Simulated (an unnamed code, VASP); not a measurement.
## MgF2 (Sellaite): VASP beside the unnamed code

Wanted: the spread between two codes on one cell, functional and k mesh.

Main program and level: unnamed code; plane waves, with VASP 6.6.1 beside it; single point at PBE.

## 1. Set-up

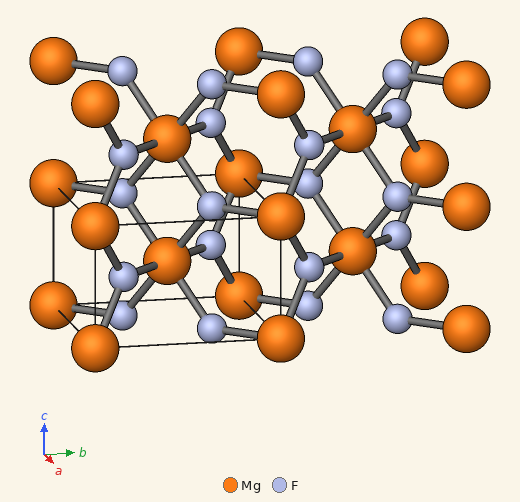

The cell as given, slightly off an axis (magnesium orange, fluorine light blue). 1×2×2 cells are drawn. Some periodic images of atoms are drawn too.

Structure file:

```cif
data_structure
_symmetry_space_group_name_H-M 'P4_2/mnm'
_symmetry_Int_Tables_number 136
_cell_length_a 4.6250
_cell_length_b 4.6250
_cell_length_c 3.0520
_cell_angle_alpha 90.000
_cell_angle_beta 90.000
_cell_angle_gamma 90.000
_cell_volume 65.28
loop_
_atom_site_label
_atom_site_type_symbol
_atom_site_symmetry_multiplicity
_atom_site_Wyckoff_symbol
_atom_site_fract_x
_atom_site_fract_y
_atom_site_fract_z
_atom_site_occupancy
Mg1 Mg 2 a 0.50000 0.50000 0.50000 1
F1 F 4 f 0.80300 0.19700 0.50000 1
```

## 2. The unnamed code: single point, PBE

The unnamed code runs on its default PAW (the set named soft_2) files.

With cell and atoms fixed, the geometry can't cause a difference; cores, projectors, grids and the points listed under the comparison can.

input.yaml reads:

```yaml
crystal:
  lattice:
    - [4.625, 0.0, 0.0]
    - [0.0, 4.625, 0.0]
    - [0.0, 0.0, 3.052]
  atoms:
    - { symbol: Mg, position: [0.5, 0.5, 0.5] }
    - { symbol: Mg, position: [0.0, 0.0, 0.0] }
    - { symbol: F, position: [0.803, 0.197, 0.5] }
    - { symbol: F, position: [0.697, 0.697, 0.0] }
    - { symbol: F, position: [0.197, 0.803, 0.5] }
    - { symbol: F, position: [0.303, 0.303, 0.0] }
hamiltonian:
  xc: pbe
  pseudopotentials: { kind: paw }
kpoints:
  mp_grid: { grid: [4, 4, 6] }
scf:
  occupations: { method: gaussian, width: 0.01 }
  n_extra_bands: 5
output:
  forces: true
  stress: true
  eigenvalues: true
  write_density: true
  write_potential: true
  elf: true
  volumetric_format: npy
```

Run with:

```sh
> dft run input.yaml --threads 4 --pin off --max-ram 9216MiB --backend cpu --events-out ev --progress --plain --runs-dir out
```

Numbers of over 12 decimals in the logs are rounded to 6 here.

Log:

```text
scf.n_extra_bands = 5 over 24 filled bands (N_el = 48.0): the run solves 29 bands
Engine: dft, x86_64-unknown-linux-gnu
Pseudopotentials: kind: paw
Pseudopotential: Mg, paw, valence charge 10, recommended cutoff 420 eV (normal), Mg.paw
Pseudopotential: F, paw, valence charge 7, recommended cutoff 420 eV (normal), F.paw
Functional definition: PBE
  parameter kappa = 0.804
  parameter beta = 0.066725
  exchange = pbe_x(kappa = kappa, mu = beta*pi^2/3)
  correlation = pbe_c(beta = beta)
Crystal: 6 atoms, lattice volume = 65.284 Å³
Basis set: ecut = 420 eV, 1259 PW (Γ), exchange–correlation on 64×64×48 points (8 copies of the dense FFT grid, shifted against one another)
Bands: 29, of which v1, the nominal top of the filled ones, is band 24 counted from 1 (23 counted from 0)
Symmetry: 16 space group operations
Space group: P42/mnm (ITA 136), of the structure as read, at distance tolerance 4.0e-5 Å
k-points: 24 of 96
Non-local potential: Mg, projectors of the file, l = 0: 3, l = 1: 2, l = 2: 1
Non-local potential: F, projectors of the file, l = 0: 2, l = 1: 2, l = 2: 1
PAW form: soft (Blöchl's): semilocal exchange-correlation on the pseudo side does not see the compensation charge
PAW one-centre angular grid: Mg, 110 points (default); XC on 64 Gauss nodes
PAW one-centre angular grid: F, 110 points (default); XC on 64 Gauss nodes
Initial density: superposition of atomic densities (neutral atoms: chi_scale 0, normalization atom), corrected by the library's trained network
Initial wavefunctions: pseudopotential atomic-orbital guess
Functional: x = pbe(κ = 0.804, μ = 0.219515), c = pbe(β = 0.066725)
SCF iter   1: F=—  HF=-7091.070055 eV  |F-HF|=—  |Δ(HF+E_count)|=         —  Δρ=6.91e-4  dr2=1.89e-4  ethr=1.77e-3  ⟨swp⟩=6.3  Hψ=3170  notcnv=0
preconditioner: auto → Resta (q_TF=auto, 2.592 Å⁻¹)  ε∞=2.8  [insulator: Δε(μ)=7.128 eV  Ē_g=19.290 eV  σ=0.010 eV  W_gap=1.00  n_scr=18 (ndim 8)  ℏωp=26.0 eV  f_vac=0.092  D(μ)=0.00/eV (n_scr^D=0)  ε∞_Penn≈2.8]
SCF iter   2: F=—  HF=-7091.070041 eV  |F-HF|=—  |Δ(HF+E_count)|=   1.40e-5  Δρ=3.92e-4  dr2=7.72e-5  ethr=3.93e-7  ⟨swp⟩=2.4  Hψ=1587  notcnv=0  defer=24
SCF iter   3: F=—  HF=-7091.070246 eV  |F-HF|=—  |Δ(HF+E_count)|=   2.04e-4  Δρ=1.86e-4  dr2=1.67e-5  ethr=1.61e-7  ⟨swp⟩=2.0  Hψ=1344  notcnv=0  defer=24
SCF iter   4: F=—  HF=-7091.070242 eV  |F-HF|=—  |Δ(HF+E_count)|=   3.18e-6  Δρ=4.72e-5  dr2=1.01e-6  ethr=3.48e-8  ⟨swp⟩=2.9  Hψ=1162  notcnv=0  defer=24
SCF iter   5: F=—  HF=-7091.070243 eV  |F-HF|=—  |Δ(HF+E_count)|=   6.92e-7  Δρ=2.68e-5  dr2=2.71e-7  ethr=2.11e-9  ⟨swp⟩=2.0  Hψ=1168  notcnv=0  defer=24
SCF iter   6: F=-7091.070244 eV  HF=-7091.070244 eV  |F-HF|=1.21e-9  |Δ(HF+E_count)|=   4.14e-7  Δρ=6.28e-6  dr2=1.16e-8  ethr=2.08e-10  ⟨swp⟩=11.1  Hψ=4955  notcnv=0
SCF 1 converged in 6 iterations: F = -7091.070244 eV  dr2 = 1.16e-8
  greatest PAW one-centre occupation: 1.000 electrons in one spin orbital (limit 2), on the Mg atom at site 1 (counted from 0), in its partial waves of l = 0
SCF converged after 6 iterations
Free energy (F): -7091.070244 eV
Harris-Foulkes:  -7091.070244 eV  (|F-HF|=1.21e-9)
Internal energy: -7091.070244 eV  (E = F + TS)
E sigma→0 (E₀):  -7091.070244 eV
Fermi energy:    6.006787 eV
--- Per-component energies (eV) ---
  E_band       = -818.076350
  E_kinetic    = 987.641030
  E_local      = -5308.385215  (includes V_loc(G=0)·N_el)
  E_nonlocal   = 483.940034
  E_hartree    = 1914.118806
  E_xc         = -380.941298
  E_vxc        = -488.810632  (∫ρ·V_xc dr)
  E_paw        = -1387.887126  (= ΣΔE_a)
  E_vpaw       = -320.713354  (= ΣTr[D̂ρ^β])
  E_aug_tail   = 0.008348  (compensation charges beyond the density's cutoff)
  E_ewald      = -3399.564823
  E_smearing   = -0.000000  (= −TS)
  E_closure    = -0.000000  (closes the sum)
  Σ components = -7091.070244   (vs F -7091.070244, Δ=0.00e0)
--- Forces (eV/Å), atoms counted from 1 ---
  atom   1  Mg     0.00000000     0.00000000     0.00000000
  atom   2  Mg     0.00000000    -0.00000000     0.00000000
  atom   3  F     -0.01658366     0.01658366     0.00000000
  atom   4  F      0.01658366     0.01658366     0.00000000
  atom   5  F      0.01658366    -0.01658366     0.00000000
  atom   6  F     -0.01658366    -0.01658366     0.00000000
  max |Σ_I F_I| component: 3.47e-18 eV/Å
--- Stress (GPa, compression-positive) ---
        4.448159       0.000000       0.000000
        0.000000       4.448159       0.000000
        0.000000       0.000000       4.755165
  P = ⅓ Tr σ = 4.5505 GPa (45.505 kbar)
--- Band table (eV; the first three rows and the last of 24) ---
  k-point 0: bands = [... 20 lower, 1.7170, 2.1202, 2.1202, 2.4396, 9.5740, 14.7306, 14.7306, 16.2107, ... 1 higher]
  k-point 1: bands = [... 20 lower, 1.2334, 2.0290, 2.0290, 2.3049, 10.3700, 15.3337, 15.3337, 16.5080, ... 1 higher]
  k-point 2: bands = [... 20 lower, 0.8513, 1.7869, 1.7869, 1.9039, 12.1958, 16.0851, 16.6416, 16.6416, ... 1 higher]
  k-point 23: bands = [... 20 lower, 1.8323, 1.8323, 1.9617, 1.9617, 15.7852, 15.7852, 15.7921, 15.7921, ... 1 higher]
```

Elapsed: 0.64 s, on 4 threads of Intel Xeon Platinum 8488C (Sapphire Rapids), shared host; peak memory 0.41 GiB.

The column dr2 measures how far the density is from self-consistency, as an energy; F and HF (Harris–Foulkes) agree once it is small.

The run ends at a pressure of 4.55 GPa, with forces up to 0.023 eV/Å.

## 3. VASP: single point, PBE

The same cell, functional, mesh and smearing now go to VASP, with its own data sets and cutoff.

Lines of VASP's logs that name or quote its potential files are left out.

INCAR reads:

```
SYSTEM = MgF2
PREC = Accurate
ENCUT = 520
EDIFF = 1E-07
NELM = 100
ISMEAR = 0
SIGMA = 0.01
LREAL = .FALSE.
ALGO = Normal
GGA = PE
NBANDS = 22
LORBIT = 11
LWAVE = .FALSE.
LCHARG = .FALSE.
KPAR = 2
```

POSCAR reads:

```
MgF2
1.0
    4.6250000000      0.0000000000      0.0000000000
    0.0000000000      4.6250000000      0.0000000000
    0.0000000000      0.0000000000      3.0520000000
Mg F
2 4
Direct
    0.5000000000      0.5000000000      0.5000000000
    0.0000000000      0.0000000000      0.0000000000
    0.8030000000      0.1970000000      0.5000000000
    0.6970000000      0.6970000000      0.0000000000
    0.1970000000      0.8030000000      0.5000000000
    0.3030000000      0.3030000000      0.0000000000
```

KPOINTS reads:

```
Automatic mesh
0
Gamma
4 4 6
0 0 0
```

Potentials, in the order of the species: Mg and F (PBE family, release 64).

Run with:

```sh
> mpirun -np 2 vasp_std
```

Log:

```text
[banner, memory and clock lines left out]
running    2 mpi-ranks, on    1 nodes
 distrk:  each k-point on    1 cores,    2 groups
 distr:  one band on    1 cores,    1 groups

 POSCAR found type information on POSCAR MgF
 POSCAR found :  2 types and       6 ions
 LDA part: xc-table for (Slater+PW92), standard interpolation
 POSCAR, INCAR and KPOINTS ok, starting setup
 FFT: planning ... GRIDC
 FFT: planning ... GRID_SOFT
 FFT: planning ... GRID
 WAVECAR not read
 entering main loop
       N       E                     dE             d eps       ncg     rms          rms(c)
DAV:   1     0.187090269891E+03    0.18709E+03   -0.17840E+04  1080   0.135E+03
DAV:   2    -0.252999706064E+02   -0.21239E+03   -0.20494E+03  1356   0.315E+02
DAV:   3    -0.340460237377E+02   -0.87461E+01   -0.87216E+01  1290   0.645E+01
DAV:   4    -0.340969211818E+02   -0.50897E-01   -0.50895E-01  1182   0.563E+00
DAV:   5    -0.340972024417E+02   -0.28126E-03   -0.28124E-03  1284   0.415E-01    0.101E+01
DAV:   6    -0.314575921814E+02    0.26396E+01   -0.96763E+00  1212   0.233E+01    0.298E+00
DAV:   7    -0.314792261238E+02   -0.21634E-01   -0.11543E-01  1086   0.229E+00    0.190E+00
DAV:   8    -0.315095775626E+02   -0.30351E-01   -0.53767E-02  1176   0.252E+00    0.192E-01
DAV:   9    -0.315101858347E+02   -0.60827E-03   -0.35582E-03  1224   0.430E-01    0.781E-02
DAV:  10    -0.315104234845E+02   -0.23765E-03   -0.27061E-04  1182   0.145E-01    0.177E-02
DAV:  11    -0.315104224538E+02    0.10307E-05   -0.26042E-05  1254   0.413E-02    0.389E-03
DAV:  12    -0.315104230879E+02   -0.63415E-06   -0.29181E-06  1188   0.140E-02    0.305E-03
DAV:  13    -0.315104229335E+02    0.15442E-06   -0.81625E-07  1290   0.716E-03    0.562E-04
DAV:  14    -0.315104229376E+02   -0.41086E-08   -0.23285E-08   654   0.127E-03
   1 F= -.31510423E+02 E0= -.31510423E+02  d E =-.434570E-18
```

Parts of OUTCAR (step 3):

```text
ion  position               nearest neighbor table
   1  0.500  0.500  0.500-   3 1.98   5 1.98   4 2.00   6 2.00   4 2.00   6 2.00   2 3.61   2 3.61
                             2 3.61   2 3.61   2 3.61   2 3.61   2 3.61   2 3.61
   2  0.000  0.000  0.000-   4 1.98   6 1.98   5 2.00   3 2.00   3 2.00   5 2.00   1 3.61   1 3.61
                             1 3.61   1 3.61   1 3.61   1 3.61   1 3.61   1 3.61
   3  0.803  0.197  0.500-   1 1.98   2 2.00   2 2.00
   4  0.697  0.697  0.000-   2 1.98   1 2.00   1 2.00
   5  0.197  0.803  0.500-   1 1.98   2 2.00   2 2.00
   6  0.303  0.303  0.000-   2 1.98   1 2.00   1 2.00

  LATTYP: Found a simple tetragonal cell.
 ALAT       =     4.6250000000
 C/A-ratio  =     0.6598918919

 Subroutine GETGRP returns: Found 16 space group operations
 (whereof  8 operations were pure point group operations)

The static configuration has the point symmetry D_2h.
 The point group associated with its full space group is D_4h.

 Found     24 irreducible k-points:

   k-points           NKPTS =     24   k-points in BZ     NKDIM =     24   number of bands    NBANDS=     22

   dimension x,y,z NGX =    36 NGY =   36 NGZ =   24
   dimension x,y,z NGXF=    72 NGYF=   72 NGZF=   48

   ENCUT  =  520.0 eV  38.22 Ry    6.18 a.u.   8.60  8.60  5.67*2*pi/ulx,y,z

   NELECT =      32.0000    total number of electrons

 k-points in reciprocal lattice and weights: Automatic mesh
   0.00000000  0.00000000  0.00000000       0.010
   0.25000000  0.00000000  0.00000000       0.042
   0.50000000  0.00000000  0.00000000       0.021
   0.25000000  0.25000000  0.00000000       0.042
   0.50000000  0.25000000  0.00000000       0.042
   0.50000000  0.50000000  0.00000000       0.010
   0.00000000  0.00000000  0.16666667       0.021
   0.25000000  0.00000000  0.16666667       0.083
   0.50000000  0.00000000  0.16666667       0.042
[...]
0.50000000  0.25000000  0.50000000       0.042
   0.50000000  0.50000000  0.50000000       0.010

 average (electrostatic) potential at core
       1 -37.9997       2 -37.9997       3 -77.4166       4 -77.4166       5 -77.4166
       6 -77.4166

 E-fermi :  -1.1489

 k-point     1 :       0.0000    0.0000    0.0000
  band No.  band energies     occupation
    ...
     12      -2.4353      2.00000
     13      -1.9396      2.00000
     14      -1.5288      2.00000
     15      -1.5288      2.00000
     16      -1.2060      2.00000
     17       5.8851      0.00000
     18      11.0392      0.00000
     19      11.0392      0.00000
     20      12.5186      0.00000
     21      13.2522      0.00000
    ...

 k-point     2 :       0.2500    0.0000    0.0000
  band No.  band energies     occupation
    ...
     12      -2.3639      2.00000
     13      -2.0334      2.00000
     14      -2.0129      2.00000
     15      -1.5708      2.00000
     16      -1.3521      2.00000
     17       6.6291      0.00000
     18      10.0576      0.00000
     19      11.4287      0.00000
     20      12.6698      0.00000
     21      13.8137      0.00000
    ...

 k-point     3 :       0.5000    0.0000    0.0000
  band No.  band energies     occupation
    ...
     12      -2.5876      2.00000
     13      -2.1894      2.00000
     14      -2.1894      2.00000
     15      -1.5845      2.00000
     16      -1.5845      2.00000
     17       8.2939      0.00000
     18       8.2939      0.00000
     19      12.2915      0.00000
     20      12.2915      0.00000
     21      14.3441      0.00000
    ...

  Total        1.4689354      1.4689354      1.5647398      0.0000000      0.0000000      0.0000000
  in kB       36.0500011     36.0500011     38.4011911      0.0000000      0.0000000      0.0000000
  external PRESSURE =      36.8337311 kB  Pullay stress =       0.0000000 kB

  energy-cutoff  :      520.00
  volume of cell :       65.28
      direct lattice vectors                 reciprocal lattice vectors
     4.625000000  0.000000000  0.000000000     0.216216216  0.000000000  0.000000000
     0.000000000  4.625000000  0.000000000     0.000000000  0.216216216  0.000000000
     0.000000000  0.000000000  3.052000000     0.000000000  0.000000000  0.327653997

 POSITION                                       TOTAL-FORCE (eV/Angst)
 -----------------------------------------------------------------------------------
      2.31250      2.31250      1.52600         0.000000      0.000000      0.000000
      0.00000      0.00000      0.00000         0.000000      0.000000      0.000000
      3.71387      0.91113      1.52600        -0.015334      0.015334      0.000000
      3.22363      3.22363      0.00000         0.015334      0.015334      0.000000
      0.91113      3.71387      1.52600         0.015334     -0.015334      0.000000
      1.40137      1.40137      0.00000        -0.015334     -0.015334      0.000000
 -----------------------------------------------------------------------------------
    total drift:                                0.000000     -0.000000     -0.000000

  FREE ENERGIE OF THE ION-ELECTRON SYSTEM (eV)
  ---------------------------------------------------
  free  energy   TOTEN  =       -31.5104229376 eV

  energy  without entropy=      -31.5104229376  energy(sigma->0) =      -31.51042294

 total charge
# of ion       s       p       d       tot
------------------------------------------
    1        0.125   0.158   0.077   0.360
    2        0.125   0.158   0.077   0.360
    3        1.731   4.432   0.000   6.164
    4        1.731   4.432   0.000   6.164
    5        1.731   4.432   0.000   6.164
    6        1.731   4.432   0.000   6.164
--------------------------------------------------
tot          7.174  18.046   0.155  25.375

[... 3 further parts left out ...]
```

The run ends at a pressure of 3.68 GPa, with forces up to 0.022 eV/Å.

## 4. Comparison

Known differences besides the PAW data sets themselves: the data sets hold 48 valence electrons in the unnamed code (default PAW (the set named soft_2) files) and 32 in VASP; the cutoff is 420 eV in the unnamed code and 520 eV in VASP; VASP leaves aspherical gradient terms in its spheres out (LASPH is not set), the unnamed code keeps them. Total energies have different zeros and are not compared.

Compared:

```tsv
quantity	unnamed code	VASP	difference
pressure (GPa)	4.55	3.68	+0.87
gap on the k mesh (eV)	7.134	7.091	+0.043
```

The unnamed code's pressure holds a Pulay correction of 0.66 GPa; VASP's holds none.

## 5. Summary of results

```
difference in gap on the k mesh (single point, PBE) : 0.043 eV
difference in pressure (single point, PBE)          : 0.87 GPa
```

In words: The difference in pressure is 0.87 GPa (single point, PBE), within the 1 GPa picked in this series as the mark of a large difference. How closely two codes agree says nothing of how well the functional describes the real material.

[Lines on the potential files, build, host, timing and source positions are cut from VASP's logs without a mark.]

[Logs are printed without paths, hosts, clocks, repeated set-up lines and the standing remarks that a program may print on its own settings, such as how far it seeks lower states.]

[Hosts, paths, dates, database ids (printed as entryN), source tags and the programs' standing remarks are cut or masked in the printed files.]
